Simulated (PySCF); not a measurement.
# monofluorogermane (GeH3F): electronic excitations at several levels of theory, part 1 of 2

Aim: compute the electronic excitations of monofluorogermane (GeH3F) (`[F][GeH3]`) at several levels, and see how far they spread and what each costs.

Computed with PySCF 2.14.0, with density-fitted response routines of our own, on a single molecule in the gas phase. Atoms count from 0, in the outputs and in this text.

**What was measured.**

From NIST CCCBDB Release 22 (SRD 101), experimental dipoles, for the gas: dipole moment 2.33 D.

How close the calculation comes is told below.

### Step 1. The molecule as given

5 atoms, charge 0, multiplicity 1; geometry from: GFN2-xTB.

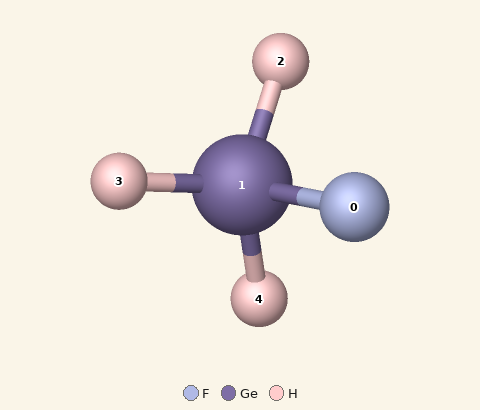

The starting geometry (fluorine light blue, germanium purple, hydrogen pink), atoms numbered.

### Step 2. Geometry optimisation at PBE0-D3(BJ)/def2-SVP

What the job is given:

```
{"job": {"xc": "PBE0", "basis": "def2-SVP", "d3": "d3bj", "grid": 1, "kind": "geom"}, "charge": 0, "multiplicity": 1}
F      1.549490    -0.367100     0.125450
Ge    -0.131660     0.033230    -0.018350
H     -0.108370     1.339150    -0.741540
H     -0.598990     0.110770     1.397770
H     -0.693230    -1.110340    -0.797700
```

Log:

```text
step   0  E = -2177.96130492  max force = 0.014515
step   1  E = -2177.96434684  max force = 0.004059
step   2  E = -2177.96440982  max force = 0.000691
step   3  E = -2177.96441168  max force = 0.000054
optimisation converged
```

Wall time 5.1 s (1 thread, shared host).

The steps of the relaxation:

| step | energy from step 0 (eV) | largest force component (eV/Å) |
| --- | --- | --- |
| 0 | 0.0000 | 0.7464 |
| 1 | -0.0828 | 0.2087 |
| 2 | -0.0845 | 0.0355 |
| 3 | -0.0845 | 0.0028 |

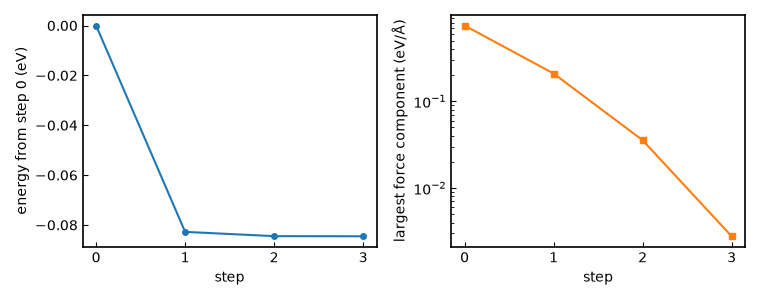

Energy and force, step by step.

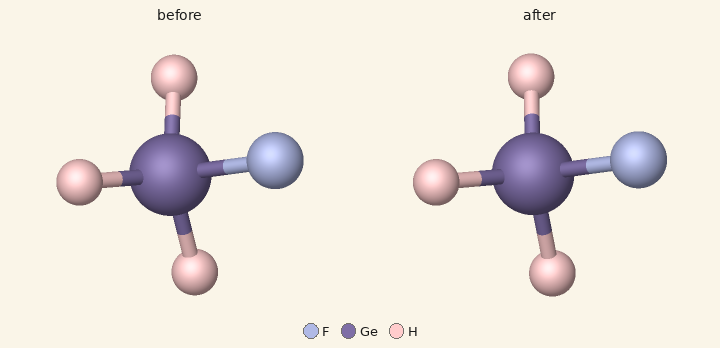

Before and after, at one scale.

Distances of close pairs at the start and the end, largest changes first:

| bond | before (Å) | after (Å) | change (Å) |
| --- | --- | --- | --- |
| Ge1–H2 | 1.493 | 1.536 | +0.043 |
| Ge1–H3 | 1.493 | 1.536 | +0.042 |
| Ge1–H4 | 1.493 | 1.536 | +0.042 |
| F0–Ge1 | 1.734 | 1.744 | +0.010 |

The final coordinates are the input of the step that follows.

| at the end point | value |
| --- | --- |
| point group (found at 0.08 Å tolerance) | C3v |
| rotational constants (GHz, main isotopes) | 77.202, 9.892, 9.891 |
| dipole moment (D) | 2.11 |

### Step 3. Excited states and response: HF/def2-SVPD

What the job is given:

```
{"job": {"kind": "uv", "xc": "HF", "basis": "def2-SVPD", "ip": true}, "charge": 0, "multiplicity": 1}
F      1.611522    -0.382225     0.129190
Ge    -0.079071     0.020951    -0.013971
H     -0.148408     1.364799    -0.753798
H     -0.631423     0.117615     1.415668
H     -0.735379    -1.115430    -0.811458
```

Method: TDDFT HF/def2-SVPD, vertical, gas phase, core orbitals frozen in the response.

Log:

```text
final grid: 40760 points
cycle   1  E = -2176.1830759864  dE = -8.944e-01  |g| = 5.081e-01  |ddm| = 2.128e+00
cycle   2  E = -2176.2207684378  dE = -3.769e-02  |g| = 3.458e-01  |ddm| = 6.598e-01
cycle   3  E = -2176.2386839532  dE = -1.792e-02  |g| = 3.161e-02  |ddm| = 2.355e-01
cycle   4  E = -2176.2390941677  dE = -4.102e-04  |g| = 6.857e-03  |ddm| = 1.129e-01
cycle   5  E = -2176.2391109517  dE = -1.678e-05  |g| = 2.426e-03  |ddm| = 2.453e-02
cycle   6  E = -2176.2391120439  dE = -1.092e-06  |g| = 5.828e-04  |ddm| = 3.979e-03
cycle   7  E = -2176.2391122349  dE = -1.910e-07  |g| = 1.635e-04  |ddm| = 1.453e-03
cycle   8  E = -2176.2391122527  dE = -1.781e-08  |g| = 2.674e-05  |ddm| = 4.556e-04
cycle   9  E = -2176.2391122531  dE = -4.416e-10  |g| = 3.132e-06  |ddm| = 8.896e-05
converged SCF energy = -2176.2391122531

Static polarisability (au): isotropic 29.256, principal 27.397 30.181 30.189

Singlet excitations
state   eV       nm        f      main configurations
  1   9.0976    136.3   0.00671   H->L+1 0.89
  2   9.1013    136.2   0.00679   H-1->L+1 0.89
  3  10.1871    121.7   0.33961   H->L 0.83
  4  10.1905    121.7   0.34056   H-1->L 0.83
  5  10.2818    120.6   0.00001   H->L+3 0.45, H-1->L+2 0.45
  6  11.4526    108.3   0.37534   H->L+3 0.28, H-1->L+2 0.28, H->L+2 0.15
  7  11.4537    108.2   0.37601   H->L+2 0.29, H-1->L+3 0.27, H-1->L+2 0.14
  8  11.5681    107.2   0.02281   H-1->L+3 0.48, H->L+2 0.45
  9  12.2285    101.4   0.38349   H-3->L+1 0.42, H->L+4 0.21
 10  12.2291    101.4   0.38243   H-4->L+1 0.42, H-1->L+4 0.21

Triplet excitations (Tamm-Dancoff, eV): 8.2089 8.2114 8.5513 8.5529
```

It took 3.1 s on 1 thread, shared host.

Frontier orbitals and where they lie:

| orbital | eV | atoms |
| --- | --- | --- |
| HOMO−3 | -17.22 | F0 89 %, Ge1 7 % |
| HOMO−2 | -16.63 | F0 56 %, Ge1 23 %, H3 7 % |
| HOMO−1 | -13.26 | Ge1 40 %, H2 31 %, H4 16 % |
| HOMO | -13.26 | Ge1 40 %, H3 30 %, H4 18 % |
| LUMO | 2.11 | Ge1 77 %, H2 7 %, H4 7 % |
| LUMO+1 | 2.61 | Ge1 52 %, H3 12 %, H4 12 % |
| LUMO+2 | 3.72 | Ge1 68 %, H2 15 %, H4 8 % |

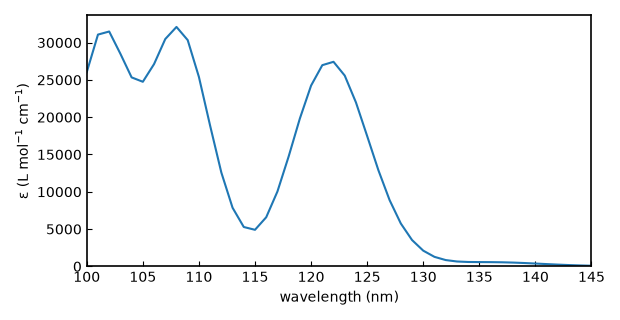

Absorption spectrum: each of the 10 states is a Gaussian band of 0.4 eV half-width at 1/e. Beyond the last state computed it falls off for lack of states.

Further results of this job:

| property | computed | measured |
| --- | --- | --- |
| dipole moment (D) | 2.46 | 2.33 |
| polarisability (Å³) | 4.34 | – |
| HOMO–LUMO gap (eV) | 15.37 | – |
| −ε(HOMO) (eV) | 13.26 | – |

Measured: gas; NIST CCCBDB Release 22 (SRD 101), experimental dipoles.

### Step 4. Ultraviolet spectrum: LDA/def2-SVPD

What the job is given:

```
{"job": {"kind": "uv", "xc": "LDA", "basis": "def2-SVPD", "ip": true}, "charge": 0, "multiplicity": 1}
F      1.611522    -0.382225     0.129190
Ge    -0.079071     0.020951    -0.013971
H     -0.148408     1.364799    -0.753798
H     -0.631423     0.117615     1.415668
H     -0.735379    -1.115430    -0.811458
```

With the program's defaults for keys left out, this is: TDDFT LDA/def2-SVPD, vertical, gas phase, core orbitals frozen in the response.

Log:

```text
coarse grid: 20136 points
cycle   1  E = -2174.4470893493  dE = -5.991e-01  |g| = 7.509e-01  |ddm| = 2.182e+00
cycle   2  E = -2174.0434325729  dE =  4.037e-01  |g| = 1.743e+00  |ddm| = 1.688e+00
cycle   3  E = -2174.5076206187  dE = -4.642e-01  |g| = 3.019e-01  |ddm| = 1.354e+00
cycle   4  E = -2174.5202845198  dE = -1.266e-02  |g| = 4.211e-02  |ddm| = 2.619e-01
cycle   5  E = -2174.5205195668  dE = -2.350e-04  |g| = 1.047e-02  |ddm| = 3.823e-02
cycle   6  E = -2174.5205467927  dE = -2.723e-05  |g| = 2.230e-03  |ddm| = 1.397e-02
cycle   7  E = -2174.5205478854  dE = -1.093e-06  |g| = 2.268e-04  |ddm| = 2.897e-03
final grid: 40760 points
cycle   8  E = -2174.5204875238  dE = -5.601e-09  |g| = 4.672e-04  |ddm| = 1.296e-03
cycle   9  E = -2174.5204873670  dE =  1.568e-07  |g| = 1.075e-03  |ddm| = 1.043e-03
cycle  10  E = -2174.5204875591  dE = -1.921e-07  |g| = 3.346e-05  |ddm| = 7.642e-04
cycle  11  E = -2174.5204875595  dE = -3.452e-10  |g| = 5.401e-06  |ddm| = 6.015e-05
converged SCF energy = -2174.5204875595

Static polarisability (au): isotropic 34.093, principal 32.540 34.866 34.875

Singlet excitations
state   eV       nm        f      main configurations
  1   7.0104    176.9   0.00001   H->L 1.00
  2   7.0121    176.8   0.00000   H-1->L 1.00
  3   7.9038    156.9   0.08208   H->L+1 0.94
  4   7.9057    156.8   0.08217   H-1->L+1 0.94
  5   8.6996    142.5   0.00000   H-1->L+2 0.50, H->L+3 0.50
  6   8.8679    139.8   0.00000   H-2->L 0.84
  7   8.8692    139.8   0.00001   H-3->L 0.84
  8   8.9263    138.9   0.00225   H->L+2 0.46, H-1->L+3 0.45
  9   9.0724    136.7   0.14566   H->L+3 0.23, H-1->L+2 0.23, H-2->L 0.13
 10   9.0737    136.6   0.14550   H-1->L+3 0.23, H->L+2 0.22, H-3->L 0.14

Triplet excitations (Tamm-Dancoff, eV): 6.6465 6.6484 7.3881 7.3895
Vertical ionisation energy (delta-SCF) = 11.9873 eV
Vertical electron affinity (delta-SCF) = -1.2386 eV
```

Wall time 13 s (1 thread, shared host).

Key values: HOMO -8.28 eV, LUMO -1.45 eV; lowest singlet 7.01 eV.

### Step 5. Excited states and response: PBE/def2-SVPD

What the job is given:

```
{"job": {"kind": "uv", "xc": "PBE", "basis": "def2-SVPD", "ip": true}, "charge": 0, "multiplicity": 1}
F      1.611522    -0.382225     0.129190
Ge    -0.079071     0.020951    -0.013971
H     -0.148408     1.364799    -0.753798
H     -0.631423     0.117615     1.415668
H     -0.735379    -1.115430    -0.811458
```

Method: TDDFT PBE/def2-SVPD, vertical, gas phase, core orbitals frozen in the response.

Log:

```text
coarse grid: 20136 points
cycle   1  E = -2177.8391378546  dE = -5.979e-01  |g| = 7.505e-01  |ddm| = 2.215e+00
cycle   2  E = -2177.3952614989  dE =  4.439e-01  |g| = 1.797e+00  |ddm| = 1.740e+00
cycle   3  E = -2177.9068426318  dE = -5.116e-01  |g| = 2.749e-01  |ddm| = 1.372e+00
cycle   4  E = -2177.9174734605  dE = -1.063e-02  |g| = 4.670e-02  |ddm| = 2.652e-01
cycle   5  E = -2177.9177504168  dE = -2.770e-04  |g| = 9.672e-03  |ddm| = 3.399e-02
cycle   6  E = -2177.9177734631  dE = -2.305e-05  |g| = 1.416e-03  |ddm| = 1.159e-02
cycle   7  E = -2177.9177738689  dE = -4.058e-07  |g| = 1.766e-04  |ddm| = 1.555e-03
final grid: 40760 points
cycle   8  E = -2177.9177021201  dE = -2.854e-09  |g| = 3.887e-04  |ddm| = 1.510e-03
cycle   9  E = -2177.9177020111  dE =  1.090e-07  |g| = 8.917e-04  |ddm| = 9.170e-04
cycle  10  E = -2177.9177021466  dE = -1.355e-07  |g| = 2.560e-05  |ddm| = 6.372e-04
cycle  11  E = -2177.9177021468  dE = -2.065e-10  |g| = 1.034e-05  |ddm| = 5.201e-05
converged SCF energy = -2177.9177021468

Static polarisability (au): isotropic 33.397, principal 32.120 34.030 34.039

Singlet excitations
state   eV       nm        f      main configurations
  1   7.1536    173.3   0.00000   H->L 1.00
  2   7.1552    173.3   0.00000   H-1->L 1.00
  3   7.9359    156.2   0.07236   H->L+1 0.94
  4   7.9377    156.2   0.07241   H-1->L+1 0.94
  5   8.7752    141.3   0.00000   H-1->L+2 0.50, H->L+3 0.50
  6   8.9297    138.8   0.00016   H-2->L 0.85
  7   8.9311    138.8   0.00013   H-3->L 0.85
  8   8.9903    137.9   0.00175   H->L+2 0.46, H-1->L+3 0.45
  9   9.1066    136.1   0.10957   H->L+3 0.23, H-1->L+2 0.23, H-2->L 0.13
 10   9.1080    136.1   0.10949   H-1->L+3 0.24, H->L+2 0.22, H-3->L 0.13

Triplet excitations (Tamm-Dancoff, eV): 6.7478 6.7497 7.3498 7.3511
Vertical ionisation energy (delta-SCF) = 11.8767 eV
```

It took 21 s on 1 thread, shared host.

In short: HOMO -8.22 eV, LUMO -1.21 eV; lowest singlet 7.15 eV.

### Step 6. Excited states and response: B3LYP/def2-SVPD

What the job is given:

```
{"job": {"kind": "uv", "xc": "B3LYP", "basis": "def2-SVPD", "ip": true}, "charge": 0, "multiplicity": 1}
F      1.611522    -0.382225     0.129190
Ge    -0.079071     0.020951    -0.013971
H     -0.148408     1.364799    -0.753798
H     -0.631423     0.117615     1.415668
H     -0.735379    -1.115430    -0.811458
```

Level: TDDFT B3LYP/def2-SVPD, vertical, gas phase, core orbitals frozen in the response.

Log:

```text
coarse grid: 20136 points
cycle   1  E = -2178.3155384330  dE = -6.535e-01  |g| = 6.880e-01  |ddm| = 2.174e+00
cycle   2  E = -2178.1214544974  dE =  1.941e-01  |g| = 1.299e+00  |ddm| = 1.345e+00
cycle   3  E = -2178.3839538961  dE = -2.625e-01  |g| = 1.412e-01  |ddm| = 9.233e-01
cycle   4  E = -2178.3865182700  dE = -2.564e-03  |g| = 2.546e-02  |ddm| = 1.311e-01
cycle   5  E = -2178.3865932636  dE = -7.499e-05  |g| = 2.602e-03  |ddm| = 1.430e-02
cycle   6  E = -2178.3865947470  dE = -1.483e-06  |g| = 3.523e-04  |ddm| = 3.143e-03
final grid: 40760 points
cycle   7  E = -2178.3865278848  dE = -2.305e-08  |g| = 4.085e-04  |ddm| = 1.517e-03
cycle   8  E = -2178.3865278475  dE =  3.729e-08  |g| = 6.564e-04  |ddm| = 8.124e-04
cycle   9  E = -2178.3865279145  dE = -6.692e-08  |g| = 6.107e-05  |ddm| = 4.491e-04
cycle  10  E = -2178.3865279153  dE = -8.181e-10  |g| = 1.801e-05  |ddm| = 8.781e-05
converged SCF energy = -2178.3865279153

Static polarisability (au): isotropic 32.294, principal 30.753 33.060 33.069

Singlet excitations
state   eV       nm        f      main configurations
  1   7.6370    162.3   0.00005   H->L 0.99
  2   7.6391    162.3   0.00005   H-1->L 0.99
  3   8.5606    144.8   0.12288   H->L+1 0.97
  4   8.5631    144.8   0.12305   H-1->L+1 0.97
  5   9.2509    134.0   0.00000   H-1->L+2 0.50, H->L+3 0.50
  6   9.5897    129.3   0.01782   H-2->L 0.67, H-1->L+2 0.09, H->L+3 0.09
  7   9.5913    129.3   0.01792   H-3->L 0.67, H->L+2 0.09
  8   9.6410    128.6   0.00217   H-1->L+3 0.48, H->L+2 0.46
  9   9.8576    125.8   0.19576   H-2->L 0.29, H->L+3 0.18, H-1->L+2 0.18
 10   9.8590    125.8   0.19601   H-3->L 0.29, H-1->L+3 0.18, H->L+2 0.17

Triplet excitations (Tamm-Dancoff, eV): 7.1997 7.2020 7.7823 7.7836
Vertical ionisation energy (delta-SCF) = 12.2999 eV
```

Run time: 8.3 s. Hardware: 1 thread, shared host.

This run: HOMO -9.52 eV, LUMO -0.62 eV; lowest singlet 7.64 eV.

### Step 7. Ultraviolet spectrum: PBE0/def2-SVPD

What the job is given:

```
{"job": {"kind": "uv", "xc": "PBE0", "basis": "def2-SVPD", "ip": true}, "charge": 0, "multiplicity": 1}
F      1.611522    -0.382225     0.129190
Ge    -0.079071     0.020951    -0.013971
H     -0.148408     1.364799    -0.753798
H     -0.631423     0.117615     1.415668
H     -0.735379    -1.115430    -0.811458
```

With the program's defaults for keys left out, this is: TDDFT PBE0/def2-SVPD, vertical, gas phase, core orbitals frozen in the response.

Log:

```text
coarse grid: 20136 points
cycle   1  E = -2177.9131662852  dE = -6.776e-01  |g| = 6.334e-01  |ddm| = 2.167e+00
cycle   2  E = -2177.7839987920  dE =  1.292e-01  |g| = 1.101e+00  |ddm| = 1.197e+00
cycle   3  E = -2177.9739982766  dE = -1.900e-01  |g| = 1.033e-01  |ddm| = 7.771e-01
cycle   4  E = -2177.9753439182  dE = -1.346e-03  |g| = 2.109e-02  |ddm| = 9.805e-02
cycle   5  E = -2177.9753951964  dE = -5.128e-05  |g| = 1.718e-03  |ddm| = 1.466e-02
cycle   6  E = -2177.9753958040  dE = -6.075e-07  |g| = 2.202e-04  |ddm| = 2.530e-03
final grid: 40760 points
cycle   7  E = -2177.9753407329  dE = -1.797e-08  |g| = 2.411e-04  |ddm| = 1.181e-03
cycle   8  E = -2177.9753407237  dE =  9.244e-09  |g| = 3.567e-04  |ddm| = 4.629e-04
cycle   9  E = -2177.9753407434  dE = -1.973e-08  |g| = 3.190e-05  |ddm| = 2.437e-04
cycle  10  E = -2177.9753407436  dE = -2.060e-10  |g| = 1.019e-05  |ddm| = 4.578e-05
converged SCF energy = -2177.9753407436

Static polarisability (au): isotropic 31.956, principal 30.501 32.679 32.688

Singlet excitations
state   eV       nm        f      main configurations
  1   7.7641    159.7   0.00021   H->L 0.99
  2   7.7664    159.6   0.00022   H-1->L 0.99
  3   8.8063    140.8   0.13588   H->L+1 0.97
  4   8.8088    140.8   0.13609   H-1->L+1 0.97
  5   9.3804    132.2   0.00000   H-1->L+2 0.50, H->L+3 0.50
  6   9.7686    126.9   0.02583   H-2->L 0.63, H-1->L+2 0.09, H->L+3 0.09
  7   9.7701    126.9   0.02593   H-3->L 0.63, H->L+2 0.10, H-1->L+3 0.08
  8   9.8218    126.2   0.00279   H-1->L+3 0.48, H->L+2 0.47
  9  10.0793    123.0   0.23698   H-2->L 0.32, H->L+3 0.18, H-1->L+2 0.17
 10  10.0807    123.0   0.23739   H-3->L 0.32, H-1->L+3 0.18, H->L+2 0.17

Triplet excitations (Tamm-Dancoff, eV): 7.2640 7.2665 7.9019 7.9030
Vertical ionisation energy (delta-SCF) = 12.2959 eV
```

Wall time 12 s (1 thread, shared host).

This run: HOMO -9.74 eV, LUMO -0.33 eV; lowest singlet 7.76 eV.

### Step 8. Ultraviolet spectrum: BHandHLYP/def2-SVPD

What the job is given:

```
{"job": {"kind": "uv", "xc": "BHandHLYP", "basis": "def2-SVPD", "ip": true}, "charge": 0, "multiplicity": 1}
F      1.611522    -0.382225     0.129190
Ge    -0.079071     0.020951    -0.013971
H     -0.148408     1.364799    -0.753798
H     -0.631423     0.117615     1.415668
H     -0.735379    -1.115430    -0.811458
```

Method: TDDFT BHandHLYP/def2-SVPD, vertical, gas phase, core orbitals frozen in the response.

Log:

```text
coarse grid: 20136 points
cycle   1  E = -2178.2181578068  dE = -7.449e-01  |g| = 5.885e-01  |ddm| = 2.128e+00
cycle   2  E = -2178.1865638992  dE =  3.159e-02  |g| = 7.689e-01  |ddm| = 9.324e-01
cycle   3  E = -2178.2769567499  dE = -9.039e-02  |g| = 4.726e-02  |ddm| = 4.980e-01
cycle   4  E = -2178.2772482842  dE = -2.915e-04  |g| = 2.007e-02  |ddm| = 6.905e-02
cycle   5  E = -2178.2772944075  dE = -4.612e-05  |g| = 2.048e-03  |ddm| = 1.552e-02
cycle   6  E = -2178.2772954348  dE = -1.027e-06  |g| = 2.185e-04  |ddm| = 3.930e-03
final grid: 40760 points
cycle   7  E = -2178.2772482336  dE = -2.602e-08  |g| = 1.696e-04  |ddm| = 9.413e-04
cycle   8  E = -2178.2772482334  dE =  2.178e-10  |g| = 1.945e-04  |ddm| = 2.338e-04
cycle   9  E = -2178.2772482395  dE = -6.115e-09  |g| = 1.419e-05  |ddm| = 1.332e-04
cycle  10  E = -2178.2772482396  dE = -7.549e-11  |g| = 7.199e-06  |ddm| = 2.896e-05
converged SCF energy = -2178.2772482396

Static polarisability (au): isotropic 30.854, principal 29.164 31.695 31.703

Singlet excitations
state   eV       nm        f      main configurations
  1   8.2436    150.4   0.00117   H->L 0.93
  2   8.2464    150.3   0.00118   H-1->L 0.93
  3   9.3388    132.8   0.19945   H->L+1 0.93
  4   9.3418    132.7   0.19988   H-1->L+1 0.93
  5   9.7552    127.1   0.00000   H->L+3 0.49, H-1->L+2 0.49
  6  10.4209    119.0   0.11714   H-2->L 0.31, H->L+3 0.17, H-1->L+2 0.17
  7  10.4225    119.0   0.11751   H-3->L 0.31, H->L+2 0.19, H-1->L+3 0.15
  8  10.4698    118.4   0.00687   H-1->L+3 0.52, H->L+2 0.46
  9  10.8600    114.2   0.31595   H-2->L 0.47, H-1->L+2 0.10, H->L+3 0.10
 10  10.8608    114.2   0.31644   H-3->L 0.47, H-1->L+3 0.10, H->L+2 0.10

Triplet excitations (Tamm-Dancoff, eV): 7.7040 7.7068 8.2400 8.2409
Vertical ionisation energy (delta-SCF) = 12.5975 eV
```

Wall time 12 s (1 thread, shared host).

In short: HOMO -11.13 eV, LUMO 0.45 eV; lowest singlet 8.24 eV.

### Step 9. Ultraviolet spectrum: CAM-B3LYP/def2-SVPD

What the job is given:

```
{"job": {"kind": "uv", "xc": "CAM-B3LYP", "basis": "def2-SVPD", "ip": true}, "charge": 0, "multiplicity": 1}
F      1.611522    -0.382225     0.129190
Ge    -0.079071     0.020951    -0.013971
H     -0.148408     1.364799    -0.753798
H     -0.631423     0.117615     1.415668
H     -0.735379    -1.115430    -0.811458
```

Method: TDDFT CAM-B3LYP/def2-SVPD, vertical, gas phase, core orbitals frozen in the response.

Log:

```text
coarse grid: 20136 points
cycle   1  E = -2178.3641520008  dE = -7.243e-01  |g| = 6.652e-01  |ddm| = 2.133e+00
cycle   2  E = -2178.2975645538  dE =  6.659e-02  |g| = 9.664e-01  |ddm| = 1.061e+00
cycle   3  E = -2178.4330515345  dE = -1.355e-01  |g| = 7.776e-02  |ddm| = 5.967e-01
cycle   4  E = -2178.4337788626  dE = -7.273e-04  |g| = 2.193e-02  |ddm| = 8.106e-02
cycle   5  E = -2178.4338405847  dE = -6.172e-05  |g| = 2.166e-03  |ddm| = 1.975e-02
cycle   6  E = -2178.4338418813  dE = -1.297e-06  |g| = 2.398e-04  |ddm| = 4.949e-03
final grid: 40760 points
cycle   7  E = -2178.4337775998  dE = -3.343e-08  |g| = 1.903e-04  |ddm| = 1.135e-03
cycle   8  E = -2178.4337775970  dE =  2.807e-09  |g| = 2.454e-04  |ddm| = 2.925e-04
cycle   9  E = -2178.4337776064  dE = -9.423e-09  |g| = 1.650e-05  |ddm| = 1.552e-04
cycle  10  E = -2178.4337776065  dE = -6.003e-11  |g| = 7.116e-06  |ddm| = 3.114e-05
converged SCF energy = -2178.4337776065

Static polarisability (au): isotropic 31.951, principal 30.422 32.712 32.721

Singlet excitations
state   eV       nm        f      main configurations
  1   7.8393    158.2   0.00025   H->L 0.95
  2   7.8417    158.1   0.00025   H-1->L 0.95
  3   8.9252    138.9   0.15574   H->L+1 0.94
  4   8.9279    138.9   0.15601   H-1->L+1 0.94
  5   9.4338    131.4   0.00000   H-1->L+2 0.49, H->L+3 0.49
  6   9.9216    125.0   0.03458   H-2->L 0.49, H->L+3 0.12, H-1->L+2 0.12
  7   9.9231    124.9   0.03471   H-3->L 0.49, H->L+2 0.13, H-1->L+3 0.12
  8  10.0632    123.2   0.00420   H-1->L+3 0.48, H->L+2 0.48
  9  10.3168    120.2   0.30384   H-2->L 0.38, H->L+3 0.15, H-1->L+2 0.15
 10  10.3178    120.2   0.30437   H-3->L 0.38, H-1->L+3 0.15, H->L+2 0.14

Triplet excitations (Tamm-Dancoff, eV): 7.3541 7.3567 8.0080 8.0090
```

It took 16 s on 1 thread, shared host.

This run: HOMO -11.17 eV, LUMO 0.58 eV; lowest singlet 7.84 eV.

(Continued in part 2 of 2.)
